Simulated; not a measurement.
# Ru_Al in Al2O3 (R-3c), charge +1

How does the lattice of Al2O3 (R-3c) respond to Ru_Al at charge +1, and which states lie at the filling edge? The model is a cell of 80 host atoms with 1 Al taken out and 1 Ru put in.

Calculated with an electronic-structure code; plane-wave PAW DFT, PBEsol; relaxation and single points of a defect supercell at fixed charge in a uniform background.

## (1) The structure

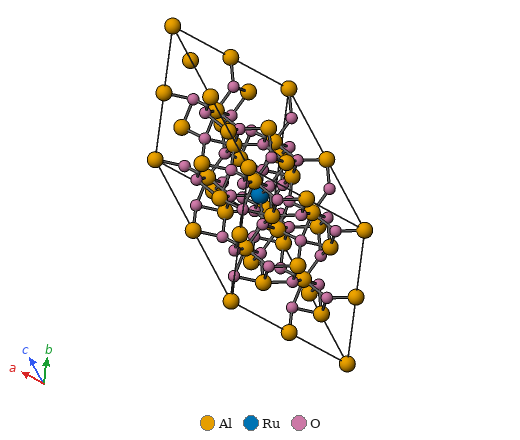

The starting structure, seen from a free direction (aluminium orange, ruthenium blue, oxygen pink). Bonds to atoms that aren't drawn are left out. Some periodic images of atoms are drawn too.

The cell holds 80 atoms: 31 Al, 1 Ru and 48 O. Cell: a = 10.278 Å, b = 10.278 Å, c = 10.278 Å, α = 55.3°, β = 55.3°, γ = 55.3°. It derives from Al2O3 (space group R-3c). Nearest the centre at fractional (0.426, 0.426, 0.426): Ru2 at 0.00 Å, O49 at 1.86 Å, O20 at 1.86 Å, O26 at 1.86 Å, O47 at 1.97 Å, O25 at 1.97 Å, O18 at 1.97 Å, Al1 at 2.66 Å. The cell carries charge +1.

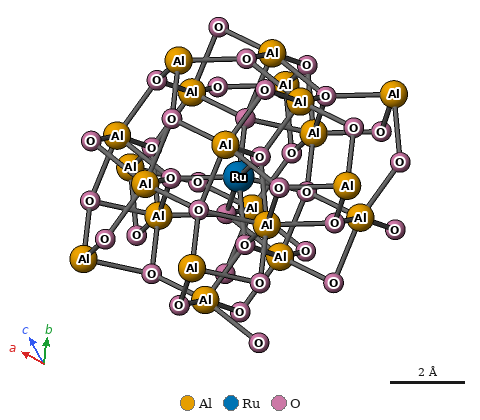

The atoms within 5 Å of the centre.

Known beforehand: the electronic dielectric constant, (3.29, 3.29, 3.26), and the static one, (9.66, 9.66, 11.75), from a response run on this crystal (DFPT, PBEsol) at that run's own cell.

The cell's shortest repeat is 9.5 Å.

The run is spin-polarised, with the moment locked to 2 μB.

## (2) Relaxing the atoms, PBEsol

Random displacements of about 0.05 Å break the site symmetry at the start, so that the relaxation can reach a distorted minimum if there is one. Forces are taken at one point at (¼, ¼, ¼). The cell holds 1 electron fewer than the neutral one, with a uniform background that keeps it neutral on the whole. The moment is locked at 2 μB to get this spin state; other moments, where tried, are runs of their own.

Input file qp1_M2.relax/input.yaml:

```yaml
crystal:
  lattice:
    - [4.77330533, 2.75586912, 8.67524507]
    - [-4.77330533, 2.75586912, 8.67524507]
    - [0.0, -5.51173823, 8.67524507]
  atoms:
    - { symbol: Al, position: [0.3239766, 0.3239766, 0.3239766] }
    - { symbol: Ru, position: [0.4260234, 0.4260234, 0.4260234], spin: 2.0 }
    - { symbol: Al, position: [0.0739766, 0.0739766, 0.0739766] }
    - { symbol: Al, position: [0.1760234, 0.1760234, 0.1760234] }
    - { symbol: O, position: [0.22208415, 0.02791585, 0.375] }
    - { symbol: O, position: [0.47208415, 0.125, 0.27791585] }
    - { symbol: O, position: [0.02791585, 0.375, 0.22208415] }
    - { symbol: O, position: [0.375, 0.22208415, 0.02791585] }
    - { symbol: O, position: [0.125, 0.27791585, 0.47208415] }
    - { symbol: O, position: [0.27791585, 0.47208415, 0.125] }
    - { symbol: Al, position: [0.3239766, 0.3239766, 0.8239766] }
    - { symbol: Al, position: [0.4260234, 0.4260234, 0.9260234] }
    - { symbol: Al, position: [0.0739766, 0.0739766, 0.5739766] }
    - { symbol: Al, position: [0.1760234, 0.1760234, 0.6760234] }
    - { symbol: O, position: [0.22208415, 0.02791585, 0.875] }
    - { symbol: O, position: [0.47208415, 0.125, 0.77791585] }
    - { symbol: O, position: [0.02791585, 0.375, 0.72208415] }
    - { symbol: O, position: [0.375, 0.22208415, 0.52791585] }
    - { symbol: O, position: [0.125, 0.27791585, 0.97208415] }
    - { symbol: O, position: [0.27791585, 0.47208415, 0.625] }
    - { symbol: Al, position: [0.3239766, 0.8239766, 0.3239766] }
    - { symbol: Al, position: [0.4260234, 0.9260234, 0.4260234] }
    - { symbol: Al, position: [0.0739766, 0.5739766, 0.0739766] }
    - { symbol: Al, position: [0.1760234, 0.6760234, 0.1760234] }
    - { symbol: O, position: [0.22208415, 0.52791585, 0.375] }
    - { symbol: O, position: [0.47208415, 0.625, 0.27791585] }
    - { symbol: O, position: [0.02791585, 0.875, 0.22208415] }
    - { symbol: O, position: [0.375, 0.72208415, 0.02791585] }
    - { symbol: O, position: [0.125, 0.77791585, 0.47208415] }
    - { symbol: O, position: [0.27791585, 0.97208415, 0.125] }
    - { symbol: Al, position: [0.3239766, 0.8239766, 0.8239766] }
    - { symbol: Al, position: [0.4260234, 0.9260234, 0.9260234] }
    - { symbol: Al, position: [0.0739766, 0.5739766, 0.5739766] }
    - { symbol: Al, position: [0.1760234, 0.6760234, 0.6760234] }
    - { symbol: O, position: [0.22208415, 0.52791585, 0.875] }
    - { symbol: O, position: [0.47208415, 0.625, 0.77791585] }
    - { symbol: O, position: [0.02791585, 0.875, 0.72208415] }
    - { symbol: O, position: [0.375, 0.72208415, 0.52791585] }
    - { symbol: O, position: [0.125, 0.77791585, 0.97208415] }
    - { symbol: O, position: [0.27791585, 0.97208415, 0.625] }
    - { symbol: Al, position: [0.8239766, 0.3239766, 0.3239766] }
    - { symbol: Al, position: [0.9260234, 0.4260234, 0.4260234] }
    - { symbol: Al, position: [0.5739766, 0.0739766, 0.0739766] }
    - { symbol: Al, position: [0.6760234, 0.1760234, 0.1760234] }
    - { symbol: O, position: [0.72208415, 0.02791585, 0.375] }
    - { symbol: O, position: [0.97208415, 0.125, 0.27791585] }
    - { symbol: O, position: [0.52791585, 0.375, 0.22208415] }
    - { symbol: O, position: [0.875, 0.22208415, 0.02791585] }
    - { symbol: O, position: [0.625, 0.27791585, 0.47208415] }
    - { symbol: O, position: [0.77791585, 0.47208415, 0.125] }
    - { symbol: Al, position: [0.8239766, 0.3239766, 0.8239766] }
    - { symbol: Al, position: [0.9260234, 0.4260234, 0.9260234] }
    - { symbol: Al, position: [0.5739766, 0.0739766, 0.5739766] }
    - { symbol: Al, position: [0.6760234, 0.1760234, 0.6760234] }
    - { symbol: O, position: [0.72208415, 0.02791585, 0.875] }
    - { symbol: O, position: [0.97208415, 0.125, 0.77791585] }
    - { symbol: O, position: [0.52791585, 0.375, 0.72208415] }
    - { symbol: O, position: [0.875, 0.22208415, 0.52791585] }
    - { symbol: O, position: [0.625, 0.27791585, 0.97208415] }
    - { symbol: O, position: [0.77791585, 0.47208415, 0.625] }
    - { symbol: Al, position: [0.8239766, 0.8239766, 0.3239766] }
    - { symbol: Al, position: [0.9260234, 0.9260234, 0.4260234] }
    - { symbol: Al, position: [0.5739766, 0.5739766, 0.0739766] }
    - { symbol: Al, position: [0.6760234, 0.6760234, 0.1760234] }
    - { symbol: O, position: [0.72208415, 0.52791585, 0.375] }
    - { symbol: O, position: [0.97208415, 0.625, 0.27791585] }
    - { symbol: O, position: [0.52791585, 0.875, 0.22208415] }
    - { symbol: O, position: [0.875, 0.72208415, 0.02791585] }
    - { symbol: O, position: [0.625, 0.77791585, 0.47208415] }
    - { symbol: O, position: [0.77791585, 0.97208415, 0.125] }
    - { symbol: Al, position: [0.8239766, 0.8239766, 0.8239766] }
    - { symbol: Al, position: [0.9260234, 0.9260234, 0.9260234] }
    - { symbol: Al, position: [0.5739766, 0.5739766, 0.5739766] }
    - { symbol: Al, position: [0.6760234, 0.6760234, 0.6760234] }
    - { symbol: O, position: [0.72208415, 0.52791585, 0.875] }
    - { symbol: O, position: [0.97208415, 0.625, 0.77791585] }
    - { symbol: O, position: [0.52791585, 0.875, 0.72208415] }
    - { symbol: O, position: [0.875, 0.72208415, 0.52791585] }
    - { symbol: O, position: [0.625, 0.77791585, 0.97208415] }
    - { symbol: O, position: [0.77791585, 0.97208415, 0.625] }
  host:
    repeats: [2, 2, 2]
    atoms:
      - { symbol: Al, position: [0.6479532, 0.6479532, 0.6479532] }
      - { symbol: Al, position: [0.8520468, 0.8520468, 0.8520468] }
      # ... 8 more atoms of the perfect host
total_charge: 1
basis:
  ecutwfc: 420
  xc_grid: 2
hamiltonian:
  xc: pbesol
  pseudopotentials: { kind: paw, paw: { folder: soft_1 }, xc_functional: pbe }
kpoints:
  mp_grid: { grid: [1, 1, 1], shift: [0.25, 0.25, 0.25] }
magnetization:
  spin_polarized: true
  initial_magnetization: 2
  spin_locking: { lock_magnetization: hard }
scf:
  occupations: { method: fixed }
  max_iter: 60
output:
  forces: true
  charged_corrections:
    epsilon: [3.29, 3.29, 3.26]
    static_epsilon: [9.66, 9.66, 11.75]
    defect_position: [0.426023, 0.426023, 0.426023]
relax:
  f_tol: 0.02
  max_steps: 80
  random_displacement: { amplitude: 0.05, seed: 9182 }
checkpoint:
  write: "../qp1_M2.relax.run"
  compress: false
  write_wavefunctions: true
  write_every: 100000
```

On the command line:

```
dft run input.yaml --threads 4 --pin off --max-ram 15073MiB --backend cpu --events-out ev --progress --plain --runs-dir out
```

Numbers of over 12 decimals in the logs are rounded to 6 here.

The log of the run:

```text
[... repeated set-up lines and file paths are left out, and long positions are rounded to six places ...]
Engine: dft, aarch64-unknown-linux-gnu
Pseudopotentials: kind: paw
Pseudopotential: Al, paw, valence charge 3, recommended cutoff 420 eV (normal), soft_1/Al.paw
Pseudopotential: Ru, paw, valence charge 16, recommended cutoff 420 eV (normal), soft_1/Ru.paw
Pseudopotential: O, paw, valence charge 6, recommended cutoff 420 eV (normal), soft_1/O.paw
Functional definition: PBEsol
  exchange = pbesol_x
  correlation = pbesol_c
Crystal: 80 atoms, lattice volume = 684.717 Å³
Basis set: ecut = 420 eV, 13355 PW (Γ), exchange–correlation on 144×144×144 points (8 copies of the dense FFT grid, shifted against one another)
Bands: 279, of which v1, the nominal top of the filled ones, is band 198 counted from 1 (197 counted from 0)
Symmetry: 1 space group operations
k-points: 1
Non-local potential: Al, projectors of the file, l = 0: 2, l = 1: 2, l = 2: 1
Non-local potential: Ru, projectors of the file, l = 0: 3, l = 1: 2, l = 2: 2, l = 3: 1
Non-local potential: O, projectors of the file, l = 0: 2, l = 1: 2, l = 2: 1
PAW form: soft (Blöchl's): semilocal exchange-correlation on the pseudo side does not see the compensation charge
PAW frozen core: Al, regenerated for the run's functional, and the local potential with it (the file was generated under x = pbe(κ = 0.804, μ = 0.219515), c = pbe(β = 0.066725))
PAW frozen core: Ru, regenerated for the run's functional, and the local potential with it (the file was generated under x = pbe(κ = 0.804, μ = 0.219515), c = pbe(β = 0.066725))
PAW frozen core: O, regenerated for the run's functional, and the local potential with it (the file was generated under x = pbe(κ = 0.804, μ = 0.219515), c = pbe(β = 0.066725))
PAW one-centre angular grid: Al, 110 points (default); XC on 64 Gauss nodes
PAW one-centre angular grid: Ru, 590 points (default); XC on 64 Gauss nodes
PAW one-centre angular grid: O, 110 points (default); XC on 64 Gauss nodes
Initial density: superposition of atomic densities (chi_scale 0.1, normalization cell, long waves kept (reshape's long-wave potential 0.29 eV rms))
Starting moments: Σ|m| = 2 μB on 1 of 80 sites
Initial wavefunctions: pseudopotential atomic-orbital guess
Functional: x = pbesol(κ = 0.804, μ = 0.123457), c = pbesol(β = 0.046)
SCF iter   1: F=—  HF=-49149.601395 eV  |F-HF|=—  |Δ(HF+E_count)|=         —  Δρ=6.15e-2 (↑6.15e-2 ↓6.14e-2)  dr2=9.42e1  dr2_m=5.76e-1  M=2.000 μB ∫|m|=2.069 μB  β_m=0.30  ethr=3.10e-3  ⟨swp⟩=5.0  Hψ=1684  notcnv=0  defer=155
preconditioner: auto → Resta (q_TF=auto, 2.490 Å⁻¹)  ε∞=3.4  [insulator: Δε(μ)=0.068 eV  Ē_g=18.007 eV  n_scr=174 (ndim 8)  ℏωp=28.0 eV  f_vac=0.000  ε∞_Penn≈3.4]
spin=Collinear: Resta preconditioning applied to the charge; magnetization (m = ρ↑ − ρ↓) channel mixes plain (no charge-response kernel on spin).
SCF iter   2: F=—  HF=-49129.386544 eV  |F-HF|=—  |Δ(HF+E_count)|=    2.02e1  Δρ=3.07e-2 (↑3.03e-2 ↓3.07e-2)  dr2=2.37e1  dr2_m=3.15e-1  M=2.000 μB ∫|m|=2.063 μB  β_m=0.43  ethr=3.10e-3  ⟨swp⟩=2.0  Hψ=936  notcnv=0  defer=158
SCF iter   3: F=—  HF=-49123.116560 eV  |F-HF|=—  |Δ(HF+E_count)|=    6.27e0  Δρ=1.30e-2 (↑1.30e-2 ↓1.28e-2)  dr2=2.19e0  dr2_m=5.63e-2  M=2.000 μB ∫|m|=2.063 μB  β_m=0.65  ethr=3.10e-3  ⟨swp⟩=2.0  Hψ=797  notcnv=0  defer=158
SCF iter   4: F=—  HF=-49122.872687 eV  |F-HF|=—  |Δ(HF+E_count)|=   2.44e-1  Δρ=7.29e-3 (↑3.94e-3 ↓7.29e-3)  dr2=8.81e-1  dr2_m=3.75e-2  M=2.000 μB ∫|m|=2.061 μB  β_m=0.54  ethr=5.53e-4  ⟨swp⟩=2.5  Hψ=974  notcnv=0  defer=158
SCF iter   5: F=—  HF=-49122.737461 eV  |F-HF|=—  |Δ(HF+E_count)|=   1.35e-1  Δρ=1.12e-3 (↑7.96e-4 ↓1.12e-3)  dr2=1.37e-2  dr2_m=8.65e-4  M=2.000 μB ∫|m|=2.066 μB  β_m=0.56  ethr=2.23e-4  ⟨swp⟩=3.0  Hψ=808  notcnv=0  defer=158
SCF iter   6: F=—  HF=-49122.741655 eV  |F-HF|=—  |Δ(HF+E_count)|=   4.19e-3  Δρ=1.14e-3 (↑4.04e-4 ↓1.14e-3)  dr2=5.51e-3  dr2_m=1.82e-3  M=2.000 μB ∫|m|=2.065 μB  β_m=0.58  ethr=3.47e-6  ⟨swp⟩=2.0  Hψ=965  notcnv=0  defer=158
SCF iter   7: F=—  HF=-49122.743609 eV  |F-HF|=—  |Δ(HF+E_count)|=   1.95e-3  Δρ=3.25e-4 (↑2.07e-4 ↓3.25e-4)  dr2=8.37e-4  dr2_m=1.39e-4  M=2.000 μB ∫|m|=2.065 μB  β_m=0.70  ethr=1.39e-6  ⟨swp⟩=2.0  Hψ=804  notcnv=0  defer=158
SCF iter   8: F=—  HF=-49122.744129 eV  |F-HF|=—  |Δ(HF+E_count)|=   5.19e-4  Δρ=3.43e-4 (↑5.33e-5 ↓3.43e-4)  dr2=3.91e-4  dr2_m=1.87e-4  M=2.000 μB ∫|m|=2.065 μB  β_m=0.74  ethr=2.11e-7  ⟨swp⟩=2.0  Hψ=805  notcnv=0  defer=158
SCF iter   9: F=—  HF=-49122.744145 eV  |F-HF|=—  |Δ(HF+E_count)|=   1.61e-5  Δρ=2.03e-4 (↑3.97e-5 ↓2.03e-4)  dr2=1.52e-4  dr2_m=6.47e-5  M=2.000 μB ∫|m|=2.065 μB  β_m=0.84  ethr=9.88e-8  ⟨swp⟩=2.0  Hψ=800  notcnv=0  defer=158
SCF iter  10: F=—  HF=-49122.744141 eV  |F-HF|=—  |Δ(HF+E_count)|=   4.04e-6  Δρ=7.51e-5 (↑1.70e-5 ↓7.51e-5)  dr2=2.21e-5  dr2_m=8.55e-6  M=2.000 μB ∫|m|=2.065 μB  β_m=0.83  ethr=3.85e-8  ⟨swp⟩=2.0  Hψ=801  notcnv=0  defer=158
SCF iter  11: F=—  HF=-49122.744139 eV  |F-HF|=—  |Δ(HF+E_count)|=   1.48e-6  Δρ=3.01e-5 (↑6.85e-6 ↓3.01e-5)  dr2=3.06e-6  dr2_m=1.42e-6  M=2.000 μB ∫|m|=2.065 μB  β_m=0.84  ethr=2.53e-9  ⟨swp⟩=3.5  Hψ=1361  notcnv=0
[...]
relax step   3: F+E_penalty+E_count = -49125.67675056 eV  Δ(F+E_penalty+E_count) = -7.855e-1 eV  max|allowed force component| = 3.772e-1 eV/Å  Δτ_max = 0.0899 Å  (8 SCF iters, dr2 threshold 1.00e-4 eV, accepted)
relax step   4: F+E_penalty+E_count = -49125.58874183 eV  Δ(F+E_penalty+E_count) = +8.801e-2 eV  max|allowed force component| = 8.270e-1 eV/Å  Δτ_max = 0.1053 Å  (12 SCF iters, dr2 threshold 1.03e-5 eV, rejected (line search))
relax step   5: F+E_penalty+E_count = -49125.70883160 eV  Δ(F+E_penalty+E_count) = -3.208e-2 eV  max|allowed force component| = 8.718e-2 eV/Å  Δτ_max = 0.0325 Å  (14 SCF iters, accepted)
relax step   6: F+E_penalty+E_count = -49125.70951414 eV  Δ(F+E_penalty+E_count) = -6.825e-4 eV  max|allowed force component| = 1.763e-1 eV/Å  Δτ_max = 0.0161 Å  (11 SCF iters, dr2 threshold 4.75e-7 eV, accepted)
relax step   7: F+E_penalty+E_count = -49125.71193462 eV  Δ(F+E_penalty+E_count) = -2.420e-3 eV  max|allowed force component| = 5.388e-2 eV/Å  Δτ_max = 0.0062 Å  (8 SCF iters, dr2 threshold 1.94e-6 eV, accepted)
relax step   8: F+E_penalty+E_count = -49125.71272123 eV  Δ(F+E_penalty+E_count) = -7.866e-4 eV  max|allowed force component| = 2.224e-2 eV/Å  Δτ_max = 0.0045 Å  (11 SCF iters, accepted)
[...]
relax step   9: F+E_penalty+E_count = -49125.71297173 eV  Δ(F+E_penalty+E_count) = -2.505e-4 eV  max|allowed force component| = 1.209e-2 eV/Å  Δτ_max = 0.0051 Å  (10 SCF iters, accepted)
NSCF: frozen V_eff on 1 k-points
the band table was solved once a step of the walk had ended and its energy, with any forces and stress, was formed, with the checks that follow a solve (2877 applications of the Hamiltonian). They found nothing against the state; [...]
SCF converged after 10 iterations
Stability checked in part: among states of this total moment the steps that led to this state did not find it unstable. No probe was made; neither looks for a lower state of another moment (fixed_total_moment; see scf.lower_state_search)
Magnetization: 2.0000 μB (199.0000 up, 197.0000 down)
Absolute magnetization: 2.0952 μB (∫|ρ↑−ρ↓|, with the PAW one-centre terms)
Spin contamination: 0.0044 ħ² per cell (⟨S²⟩ above its minimum at these occupations)
Per-site moments (μB) at R_I (Å): [(0.000596727, 0.752383), (1.044200, 0.791074), (9.371608475975626e-5, 0.767040), [... 77 left out ...]
Free energy (F): -49125.712972 eV
Harris-Foulkes:  -49125.712972 eV  (|F-HF|=5.31e-10)
Internal energy: -49125.712972 eV  (E = F + TS)
E sigma→0 (E₀):  -49125.712972 eV
Fermi energy:    9.534563 (↑ 9.029708, ↓ 9.534563) eV
--- Per-component energies (eV) ---
  E_band       = 245.606106
  E_kinetic    = 9511.048283
  E_local      = -18337.107112  (includes V_loc(G=0)·N_el)
  E_nonlocal   = 3230.752378
  E_hartree    = 6965.130043
  E_xc         = -4799.205367
  E_vxc        = -5583.255801  (∫ρ·V_xc dr)
  E_paw        = -25160.263744  (= ΣΔE_a)
  E_vpaw       = -2506.130501  (= ΣTr[D̂ρ^β])
  E_aug_tail   = 0.038824  (compensation charges beyond the density's cutoff)
  E_ewald      = -20538.646704
  E_core_change = 2.540427  (= ΣΔE_core)
  E_smearing   = -0.000000  (= −TS)
  E_closure    = -0.000000  (closes the sum)
  E_deformation_potential = 18.804681  (in the stress; not in F)
  Σ components = -49125.712972   (vs F -49125.712972, Δ=0.00e0)
--- Forces (eV/Å), atoms counted from 1 ---
  atom   1  Al    -0.00132074     0.00433694    -0.00557076
  atom   2  Ru     0.00517432    -0.00264653     0.00978653
  [... 15 atoms left out ...]
  atom  18  O      0.00222690    -0.00341349     0.00116940
  [... 1 atom left out ...]
  atom  20  O     -0.00544709    -0.00161594     0.00242450
  [... 4 atoms left out ...]
  atom  25  O      0.00072244     0.00041744    -0.00379207
  atom  26  O      0.00151710     0.00453569    -0.00305507
  [... 20 atoms left out ...]
  atom  47  O      0.00242180     0.00337081    -0.00091126
  [... 1 atom left out ...]
  atom  49  O     -0.00666009     0.00245275    -0.01208976
  [... 3 atoms left out ...]
  atom  53  Al    -0.00015071     0.00315178    -0.00270063
  [... 9 atoms left out ...]
  atom  63  Al    -0.00057477    -0.01074457     0.00099673
  [... 17 atoms left out ...]
  max |Σ_I F_I| component: 6.99e-6 eV/Å
--- Charged-cell corrections in eV (Makov–Payne, q = +1.000 e, ε = [9.660, 9.660, 11.750]) ---
  F (periodic)     = -49125.712972  (uncorrected; the corrections below are reported, never added to it)
  E_corr1          = +0.228800  (monopole, q²α_M/2ε̄L, of the cell on which ε is isotropic)
  F Makov-Payne    = -49125.484172  (F + E_corr1; no measured alignment; for a localised charge, not one spread in a band: unchecked)
  no potential alignment in this run, which stands beside a crystal: run the host's input off dft write-host-input, and read the two finished runs by dft place-levels (neither reads a slab, a wire or a sheet, whose cell leaves a vacuum)
--- Band table (eV) ---
  k-point 0 ↑: bands = ["-64.7742", "-35.4303", "-34.6546", "-34.4605", [... 271 left out ...] "20.7782", "20.8104", "20.9419", "20.9615"]
  k-point 0 ↓: bands = ["-63.6822", "-33.9494", "-33.6426", "-33.5547", [... 271 left out ...] "20.7929", "20.8268", "20.9570", "20.9742"]
--- Relaxed structure (9 steps of the walk, 8 accepted, 0 SCFs on fresh bases) ---
  F+E_penalty+E_count = -49125.71297173 eV   max|allowed force component| = 1.209e-2 eV/Å
  atoms:
    - { symbol: Al, position: [0.321257, 0.321294, 0.318400] }
    - { symbol: Ru, position: [0.422772, 0.425851, 0.423001] }
    [... 15 atoms left out ...]
    - { symbol: O, position: [0.377191, 0.216872, 0.528090] }
    [... 1 atom left out ...]
    - { symbol: O, position: [0.270961, 0.471375, 0.634646] }
    [... 4 atoms left out ...]
    - { symbol: O, position: [0.212800, 0.529954, 0.377546] }
    - { symbol: O, position: [0.471100, 0.630618, 0.276311] }
    [... 20 atoms left out ...]
    - { symbol: O, position: [0.530030, 0.375918, 0.212864] }
    [... 1 atom left out ...]
    - { symbol: O, position: [0.634268, 0.272337, 0.472628] }
    [... 3 atoms left out ...]
    - { symbol: Al, position: [0.578974, 0.067609, 0.577538] }
    [... 9 atoms left out ...]
    - { symbol: Al, position: [0.578173, 0.576965, 0.065959] }
    [... 17 atoms left out ...]
```

It took 2.9 min on 4 threads of Arm Neoverse V2, shared host; peak memory 2.4 GiB.

(Part 1 of 2 ends here.)

[Logs are printed without paths, hosts, clocks, repeated set-up lines and the standing remarks that a program may print on its own settings, such as how far it seeks lower states.]

[Hosts, paths, dates, database ids (printed as entryN), source tags and the programs' standing remarks are cut or masked in the printed files.]

[A defect's name tells the site on which it was built; relaxed atoms can leave that site.]

[For some hosts the program warned that the k-mesh of the response run may be too coarse for force constants and the static dielectric constant; such warnings are not shown here.]
